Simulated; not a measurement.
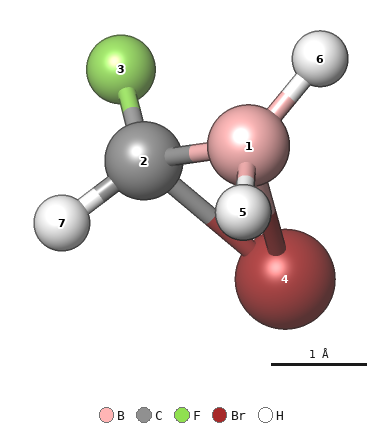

**Figure 1.** The structure as given in the input (ball-and-stick view, seen at a tilt; atoms are numbered from 1 in the order of the input). Bond lengths as drawn: Br–C 2.05 Å, B–Br 2.28 Å, B–C 1.55 Å, B–H 1.19 Å, C–F 1.33 Å and C–H 1.09 Å.

CH3BBrF: molecular dynamics

CH3BBrF, computed with UKS revPBE-d4/6-31G*.

The geometry comes from this level: PBE0-D4/def2-TZVP. Figures and captions count atoms from 1; the log counts them from 0 in places.

Input file
```yaml
crystal:
  periodic: [false, false, false]
  atoms:
    - {symbol: B, position_ang: [-0.385182, 0.764566, 0.019436]}
    - {symbol: C, position_ang: [0.603884, -0.423236, 0.081255]}
    - {symbol: F, position_ang: [0.880414, -1.036815, 1.231431]}
    - {symbol: Br, position_ang: [-1.060801, -1.250995, -0.793466]}
    - {symbol: H, position_ang: [-0.333041, 1.485330, -0.927544]}
    - {symbol: H, position_ang: [-1.037917, 1.001295, 0.986551]}
    - {symbol: H, position_ang: [1.393841, -0.608044, -0.643464]}
basis:
  gaussian: {orbitals: "6-31G*"}
magnetization: {spin_polarized: true, initial_magnetization: 0}
hamiltonian: {xc: {name: revPBE}, dispersion: d4}
md: {timestep: 0.5 fs, n_steps: 20, ensemble: nvt_nose_hoover, temperature: 700, initial_velocities: maxwell_boltzmann, seed: 516}
```

Hardware: 2 threads of Arm Neoverse V1, 23 GiB of memory available, shared host.

Command:
```bash
dft run in.yaml --threads 2 --pin off --events-out ev --progress --plain --max-ram 4352MiB
```

The program's output
```
Functional definition: revPBE
  name "revPBE"
  cite "Zhang & Yang, Phys. Rev. Lett. 80, 890 (1998) doi:10.1103/PhysRevLett.80.890"
  cite "Perdew, Burke & Ernzerhof, Phys. Rev. Lett. 77, 3865 (1996) doi:10.1103/PhysRevLett.77.3865"
  parameter kappa = 1.245
  parameter beta = 0.06672455060314922
  exchange = pbe_x(kappa = kappa, mu = beta*pi^2/3)
  correlation = pbe_c(beta = beta)
922 factors; their error is unknown
mean field evaluation 1: about -74506.0255 eV, gradient 2.3e1 eV
mean field evaluation 2: about -74501.3426 eV, gradient 3.6e1 eV
mean field evaluation 4: about -74509.0089 eV, gradient 2.3e0 eV
mean field evaluation 8: about -74508.9822 eV, gradient 1.7e-1 eV
mean field evaluation 16: about -74508.9823 eV, gradient 2.0e-5 eV
mean field -74508.98230394 eV, -2738.1545956676 hartree, gradient 2.0e-5 eV, S^2 0.000000; 0 other end points of the search recorded, 0 dependent functions left out
the calculation of the forces begins
reference -74508.98233306 eV, -2738.1545967377 hartree; 29, 29 occupied and 57, 57 virtual orbitals, 922 factors
md step     0: t =     0.00 fs  T =   700.0 K  F+E_penalty+E_count = -74509.40312893 eV  E_kin = 0.452410 eV  conserved = -74508.95071893 eV  (28 SCF iters)
these checks for a lower state are left out or cut short: starts, cluster_reference, orbital_swaps, neighbouring_geometries, increment
922 factors; their error is unknown
mean field -74508.96291515 eV, -2738.1538831428 hartree, gradient 8.4e-6 eV, S^2 0.000000; 0 other end points of the search recorded, 0 dependent functions left out
[... from here on the field's lines of each further geometry are left out, up to the last ...]
md step     1: t =     0.50 fs  T =   671.0 K  F+E_penalty+E_count = -74509.38425842 eV  E_kin = 0.433679 eV  conserved = -74508.95057984 eV  (32 SCF iters, 3 dispersion substeps)
md step     2: t =     1.00 fs  T =   622.8 K  F+E_penalty+E_count = -74509.35279951 eV  E_kin = 0.402548 eV  conserved = -74508.95025313 eV  (32 SCF iters, 3 dispersion substeps)
md step     3: t =     1.50 fs  T =   563.6 K  F+E_penalty+E_count = -74509.31408093 eV  E_kin = 0.364282 eV  conserved = -74508.94980311 eV  (32 SCF iters, 3 dispersion substeps)
md step     4: t =     2.00 fs  T =   504.2 K  F+E_penalty+E_count = -74509.27522906 eV  E_kin = 0.325872 eV  conserved = -74508.94936777 eV  (32 SCF iters, 3 dispersion substeps)
md step     5: t =     2.50 fs  T =   454.8 K  F+E_penalty+E_count = -74509.24304846 eV  E_kin = 0.293963 eV  conserved = -74508.94910537 eV  (32 SCF iters, 3 dispersion substeps)
md step     6: t =     3.00 fs  T =   421.7 K  F+E_penalty+E_count = -74509.22163587 eV  E_kin = 0.272559 eV  conserved = -74508.94911045 eV  (33 SCF iters, 3 dispersion substeps)
md step     7: t =     3.50 fs  T =   404.9 K  F+E_penalty+E_count = -74509.21096734 eV  E_kin = 0.261664 eV  conserved = -74508.94935540 eV  (32 SCF iters, 3 dispersion substeps)
md step     8: t =     4.00 fs  T =   398.7 K  F+E_penalty+E_count = -74509.20730124 eV  E_kin = 0.257669 eV  conserved = -74508.94970797 eV  (32 SCF iters, 3 dispersion substeps)
md step     9: t =     4.50 fs  T =   394.9 K  F+E_penalty+E_count = -74509.20513798 eV  E_kin = 0.255230 eV  conserved = -74508.95001235 eV  (32 SCF iters, 3 dispersion substeps)
md step    10: t =     5.00 fs  T =   386.1 K  F+E_penalty+E_count = -74509.19957850 eV  E_kin = 0.249550 eV  conserved = -74508.95016609 eV  (32 SCF iters, 3 dispersion substeps)
md step    11: t =     5.50 fs  T =   368.2 K  F+E_penalty+E_count = -74509.18793990 eV  E_kin = 0.237968 eV  conserved = -74508.95014725 eV  (32 SCF iters, 3 dispersion substeps)
md step    12: t =     6.00 fs  T =   341.0 K  F+E_penalty+E_count = -74509.17018236 eV  E_kin = 0.220404 eV  conserved = -74508.94999505 eV  (31 SCF iters, 3 dispersion substeps)
md step    13: t =     6.50 fs  T =   307.7 K  F+E_penalty+E_count = -74509.14839293 eV  E_kin = 0.198880 eV  conserved = -74508.94977236 eV  (31 SCF iters, 3 dispersion substeps)
md step    14: t =     7.00 fs  T =   273.3 K  F+E_penalty+E_count = -74509.12585543 eV  E_kin = 0.176621 eV  conserved = -74508.94953831 eV  (31 SCF iters, 3 dispersion substeps)
md step    15: t =     7.50 fs  T =   243.2 K  F+E_penalty+E_count = -74509.10613747 eV  E_kin = 0.157151 eV  conserved = -74508.94933422 eV  (32 SCF iters, 3 dispersion substeps)
md step    16: t =     8.00 fs  T =   222.2 K  F+E_penalty+E_count = -74509.09241068 eV  E_kin = 0.143618 eV  conserved = -74508.94918473 eV  (32 SCF iters, 3 dispersion substeps)
md step    17: t =     8.50 fs  T =   214.1 K  F+E_penalty+E_count = -74509.08702563 eV  E_kin = 0.138362 eV  conserved = -74508.94910226 eV  (29 SCF iters, 3 dispersion substeps)
md step    18: t =     9.00 fs  T =   220.8 K  F+E_penalty+E_count = -74509.09127963 eV  E_kin = 0.142676 eV  conserved = -74508.94909370 eV  (32 SCF iters, 3 dispersion substeps)
md step    19: t =     9.50 fs  T =   242.4 K  F+E_penalty+E_count = -74509.10529205 eV  E_kin = 0.156679 eV  conserved = -74508.94916287 eV  (31 SCF iters, 3 dispersion substeps)
the calculation of the forces begins
reference -74508.70941697 eV, -2738.1445672565 hartree; 29, 29 occupied and 57, 57 virtual orbitals, 922 factors
922 factors; their error is unknown
mean field -74508.70938753 eV, -2738.1445661745 hartree, gradient 1.3e-5 eV, S^2 0.000000; 1 other end points of the search recorded, 0 dependent functions left out
the calculation of the forces begins
reference -74508.70941697 eV, -2738.1445672565 hartree; 29, 29 occupied and 57, 57 virtual orbitals, 922 factors
md step    20: t =    10.00 fs  T =   277.4 K  F+E_penalty+E_count = -74509.12793972 eV  E_kin = 0.179252 eV  conserved = -74508.94931002 eV  (29 SCF iters, 3 dispersion substeps)
```

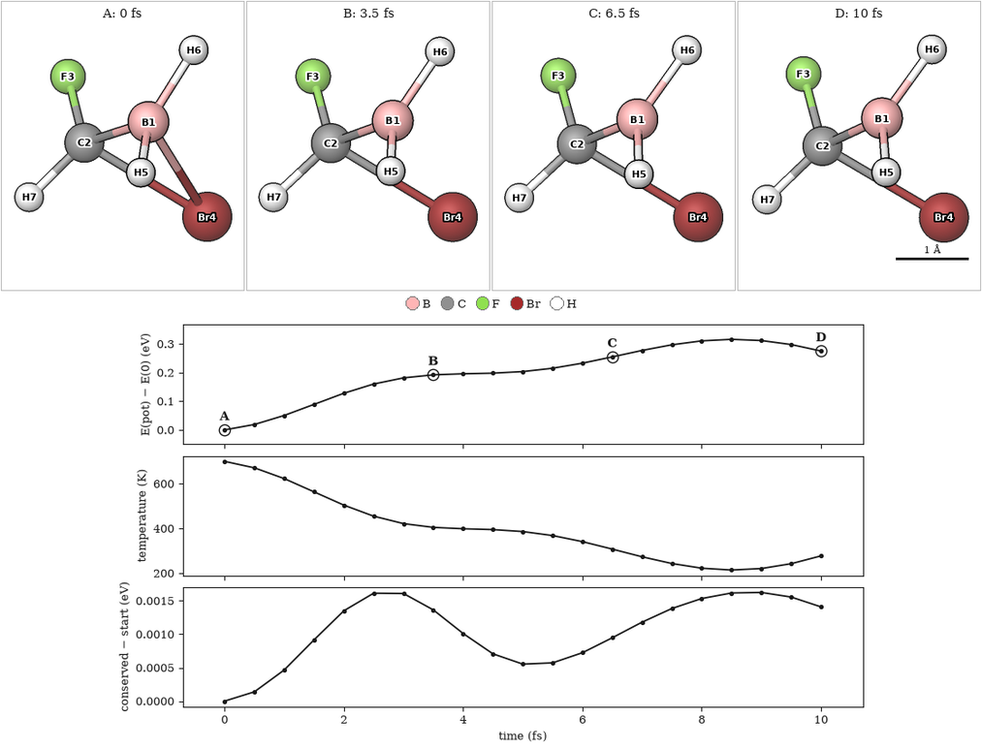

**Figure 2.** Frames of the molecular dynamics (ball-and-stick, seen at a tilt) above the curves, on which the letters mark them. The trajectory kept here has 21 frames over 10 fs. The temperature starts at 700 K, ranges from 214 to 700 K and averages 281 K over the second half. The potential energy ends 0.275 eV above its first value. The conserved quantity stays within 0.0016 eV. After an unweighted best fit of the last frame on the first, the root-mean-square displacement is 0.12 Å.

```
Total energy: -74509.12796916 eV, -2738.1599487657 hartree
Atom 0 at    -0.346192     0.813477     0.062724 Å, force    -0.565138    -0.477721    -1.037192 eV/Å
Atom 1 at     0.587125    -0.486289     0.051828 Å, force     0.344718     1.513564    -0.072305 eV/Å
Atom 2 at     0.893169    -0.993915     1.256551 Å, force    -0.066367    -0.623504     0.710985 eV/Å
Atom 3 at    -1.064817    -1.254648    -0.801709 Å, force    -0.639779    -0.539745    -0.240424 eV/Å
Atom 4 at    -0.463259     1.586107    -0.953532 Å, force     0.323826    -0.761915     1.460414 eV/Å
Atom 5 at    -1.039075     0.751101     1.072297 Å, force     0.326941     0.768577    -0.364920 eV/Å
Atom 6 at     1.384687    -0.750812    -0.636870 Å, force     0.275799     0.120744    -0.456557 eV/Å
Dipole moment:     0.216382    -0.040773    -0.131425 e Å
```

Trajectory as extended XYZ (Å, eV, eV/Å), 14 of the 21 frames kept, from step=0 to step=20
```
7
Properties=species:S:1:pos:R:3:forces:R:3 step=0 time_fs=0.0 energy=-74509.40313 temperature=700.0
B    -0.3852    0.7646    0.0194   -0.1381   0.1506  -0.0045
C     0.6039   -0.4232    0.0813    0.3172   0.3598  -0.2160
F     0.8804   -1.0368    1.2314    0.2189  -0.4041   0.8397
Br   -1.0608   -1.2510   -0.7935   -0.5858  -0.3075  -0.3281
H    -0.3330    1.4853   -0.9275    0.0025   0.1793  -0.1995
H    -1.0379    1.0013    0.9866   -0.1485   0.0750   0.2070
H     1.3938   -0.6080   -0.6435    0.3337  -0.0530  -0.2987
7
Properties=species:S:1:pos:R:3:forces:R:3 step=2 time_fs=1.0 energy=-74509.35280 temperature=622.8
B    -0.3811    0.7751    0.0214    0.0571  -0.8745   0.5840
C     0.5998   -0.4345    0.0836    0.3859   0.7797  -0.7324
F     0.8812   -1.0304    1.2297    0.2252  -0.6398   1.2933
Br   -1.0609   -1.2511   -0.7941   -0.6034  -0.3662  -0.3350
H    -0.3498    1.4630   -0.9046    0.0448   0.8316  -0.9360
H    -1.0334    0.9527    0.9891   -0.2893   0.2610   0.4062
H     1.3995   -0.6290   -0.6349    0.1796   0.0082  -0.2801
7
Properties=species:S:1:pos:R:3:forces:R:3 step=3 time_fs=1.5 energy=-74509.31408 temperature=563.6
B    -0.3790    0.7801    0.0226    0.1241  -1.3233   0.8827
C     0.5979   -0.4399    0.0846    0.4525   0.9669  -1.0027
F     0.8817   -1.0273    1.2291    0.2283  -0.7480   1.5075
Br   -1.0609   -1.2512   -0.7944   -0.6109  -0.3939  -0.3372
H    -0.3580    1.4545   -0.8960    0.0535   1.1149  -1.2583
H    -1.0321    0.9293    0.9917   -0.3252   0.3382   0.4549
H     1.4031   -0.6394   -0.6316    0.0778   0.0452  -0.2470
7
Properties=species:S:1:pos:R:3:forces:R:3 step=5 time_fs=2.5 energy=-74509.24305 temperature=454.8
B    -0.3748    0.7892    0.0255    0.1791  -1.9292   1.2786
C     0.5944   -0.4501    0.0860    0.6161   1.2841  -1.5066
F     0.8827   -1.0214    1.2284    0.2322  -0.9344   1.8845
Br   -1.0611   -1.2513   -0.7952   -0.6240  -0.4454  -0.3392
H    -0.3741    1.4459   -0.8885    0.0494   1.4342  -1.5876
H    -1.0318    0.8850    1.0003   -0.3160   0.4672   0.4337
H     1.4106   -0.6600   -0.6267   -0.1368   0.1236  -0.1634
7
Properties=species:S:1:pos:R:3:forces:R:3 step=6 time_fs=3.0 energy=-74509.22164 temperature=421.7
B    -0.3726    0.7932    0.0274    0.1638  -2.0463   1.3066
C     0.5928   -0.4548    0.0862    0.6984   1.4117  -1.7168
F     0.8832   -1.0186    1.2284    0.2318  -1.0091   2.0370
Br   -1.0612   -1.2515   -0.7955   -0.6296  -0.4687  -0.3389
H    -0.3820    1.4466   -0.8903    0.0439   1.4284  -1.5321
H    -1.0329    0.8644    1.0061   -0.2738   0.5228   0.3689
H     1.4139   -0.6698   -0.6249   -0.2344   0.1612  -0.1246
7
Properties=species:S:1:pos:R:3:forces:R:3 step=8 time_fs=4.0 energy=-74509.20730 temperature=398.7
B    -0.3682    0.7997    0.0321    0.0520  -1.9379   1.0064
C     0.5900   -0.4634    0.0857    0.8321   1.6042  -2.0075
F     0.8844   -1.0134    1.2292    0.2234  -1.1140   2.2479
Br   -1.0615   -1.2517   -0.7963   -0.6389  -0.5090  -0.3357
H    -0.3974    1.4581   -0.9045    0.0478   1.1086  -1.0019
H    -1.0367    0.8272    1.0203   -0.1366   0.6233   0.1654
H     1.4188   -0.6883   -0.6221   -0.3798   0.2249  -0.0746
7
Properties=species:S:1:pos:R:3:forces:R:3 step=9 time_fs=4.5 energy=-74509.20514 temperature=394.9
B    -0.3660    0.8023    0.0348   -0.0361  -1.7673   0.7341
C     0.5889   -0.4672    0.0848    0.8745   1.6706  -2.0759
F     0.8850   -1.0110    1.2300    0.2142  -1.1425   2.2998
Br   -1.0617   -1.2519   -0.7967   -0.6425  -0.5254  -0.3326
H    -0.4050    1.4680   -0.9155    0.0624   0.8474  -0.6012
H    -1.0393    0.8107    1.0281   -0.0529   0.6691   0.0444
H     1.4199   -0.6968   -0.6210   -0.4195   0.2482  -0.0686
7
Properties=species:S:1:pos:R:3:forces:R:3 step=11 time_fs=5.5 energy=-74509.18794 temperature=368.2
B    -0.3615    0.8063    0.0405   -0.2417  -1.3518   0.1310
C     0.5872   -0.4738    0.0818    0.8970   1.7508  -2.0460
F     0.8864   -1.0067    1.2326    0.1843  -1.1507   2.2883
Br   -1.0621   -1.2522   -0.7975   -0.6475  -0.5495  -0.3238
H    -0.4196    1.4933   -0.9410    0.1143   0.2782   0.2440
H    -1.0445    0.7828    1.0437    0.1166   0.7497  -0.1943
H     1.4192   -0.7119   -0.6194   -0.4230   0.2733  -0.0992
7
Properties=species:S:1:pos:R:3:forces:R:3 step=12 time_fs=6.0 energy=-74509.17018 temperature=341.0
B    -0.3594    0.8078    0.0435   -0.3437  -1.1527  -0.1440
C     0.5866   -0.4766    0.0796    0.8754   1.7679  -1.9493
F     0.8871   -1.0048    1.2343    0.1636  -1.1315   2.2250
Br   -1.0623   -1.2524   -0.7979   -0.6488  -0.5573  -0.3180
H    -0.4265    1.5072   -0.9533    0.1468   0.0168   0.6196
H    -1.0468    0.7714    1.0510    0.1934   0.7827  -0.2985
H     1.4172   -0.7185   -0.6189   -0.3867   0.2741  -0.1348
7
Properties=species:S:1:pos:R:3:forces:R:3 step=14 time_fs=7.0 energy=-74509.12586 temperature=273.3
B    -0.3553    0.8102    0.0493   -0.5147  -0.8274  -0.5785
C     0.5859   -0.4811    0.0742    0.7724   1.7651  -1.6118
F     0.8885   -1.0013    1.2385    0.1126  -1.0524   1.9917
Br   -1.0628   -1.2529   -0.7988   -0.6496  -0.5655  -0.3038
H    -0.4392    1.5348   -0.9727    0.2125  -0.4021   1.1929
H    -1.0498    0.7544    1.0631    0.3149   0.8292  -0.4537
H     1.4108   -0.7298   -0.6189   -0.2482   0.2531  -0.2368
7
Properties=species:S:1:pos:R:3:forces:R:3 step=15 time_fs=7.5 energy=-74509.10614 temperature=243.2
B    -0.3535    0.8111    0.0520   -0.5755  -0.7062  -0.7356
C     0.5858   -0.4828    0.0710    0.6978   1.7479  -1.3848
F     0.8893   -0.9998    1.2410    0.0836  -0.9961   1.8278
Br   -1.0631   -1.2531   -0.7993   -0.6491  -0.5661  -0.2954
H    -0.4449    1.5473   -0.9785    0.2422  -0.5535   1.3831
H    -1.0502    0.7488    1.0677    0.3555   0.8409  -0.4990
H     1.4066   -0.7345   -0.6197   -0.1545   0.2331  -0.2961
7
Properties=species:S:1:pos:R:3:forces:R:3 step=17 time_fs=8.5 energy=-74509.08703 temperature=214.1
B    -0.3501    0.8124    0.0569   -0.6363  -0.5418  -0.9454
C     0.5860   -0.4852    0.0638    0.5305   1.6848  -0.8622
F     0.8908   -0.9971    1.2467    0.0225  -0.8594   1.4265
Br   -1.0637   -1.2537   -0.8002   -0.6466  -0.5613  -0.2760
H    -0.4543    1.5682   -0.9798    0.2898  -0.7439   1.5809
H    -1.0485    0.7438    1.0731    0.3909   0.8387  -0.5179
H     1.3973   -0.7423   -0.6236    0.0492   0.1828  -0.4058
7
Properties=species:S:1:pos:R:3:forces:R:3 step=18 time_fs=9.0 energy=-74509.09128 temperature=220.8
B    -0.3487    0.8129    0.0591   -0.6343  -0.4959  -1.0050
C     0.5863   -0.4859    0.0599    0.4525   1.6386  -0.5888
F     0.8916   -0.9960    1.2499   -0.0081  -0.7831   1.1983
Br   -1.0641   -1.2540   -0.8007   -0.6447  -0.5559  -0.2650
H    -0.4580    1.5760   -0.9748    0.3066  -0.7855   1.5949
H    -1.0463    0.7443    1.0740    0.3849   0.8241  -0.4906
H     1.3927   -0.7455   -0.6270    0.1431   0.1576  -0.4437
7
Properties=species:S:1:pos:R:3:forces:R:3 step=20 time_fs=10.0 energy=-74509.12794 temperature=277.4
B    -0.3462    0.8135    0.0627   -0.5651  -0.4777  -1.0372
C     0.5871   -0.4863    0.0518    0.3447   1.5136  -0.0723
F     0.8932   -0.9939    1.2566   -0.0664  -0.6235   0.7110
Br   -1.0648   -1.2546   -0.8017   -0.6398  -0.5397  -0.2404
H    -0.4633    1.5861   -0.9535    0.3238  -0.7619   1.4604
H    -1.0391    0.7511    1.0723    0.3269   0.7686  -0.3649
H     1.3847   -0.7508   -0.6369    0.2758   0.1207  -0.4566
```

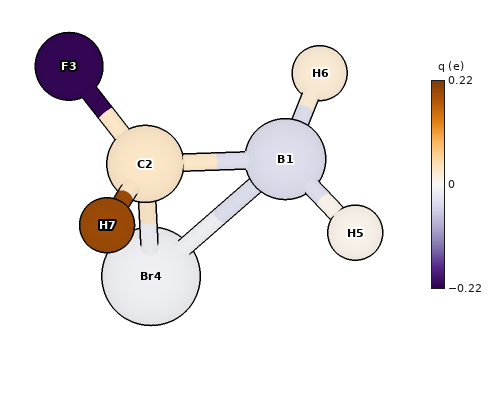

**Figure 3.** Mulliken charges, as the colour of each atom (ball-and-stick view, seen at a tilt; atoms are numbered from 1 in the order of the input). By element: B −0.04, C +0.03, F −0.21, Br −0.01 and H +0.01 to +0.20 e.

Key numbers

```tsv
quantity	value
outcome	finished
mean temperature over the second half	281 K
trajectory	20 steps, 10 fs
ensemble	nvt_nose_hoover
temperature in the input	700 K
time step	0.5 fs
potential energy (last step)	−74509.1280 eV
mean-field energy (last step)	−74508.7094 eV
dispersion energy (last step)	−0.4186 eV
SCF solution under orbital rotations (last step)	stable
largest force (length of the vector) (last step)	1.679 eV/Å
dipole moment (last step)	1.23 D
wall time	45 s (CPU time 88 s)
peak memory	0.36 GiB
```

Remarks

So short a trajectory is not equilibrated. The temperature stays far from the 700 K of the thermostat over the second half: the run isn't equilibrated.
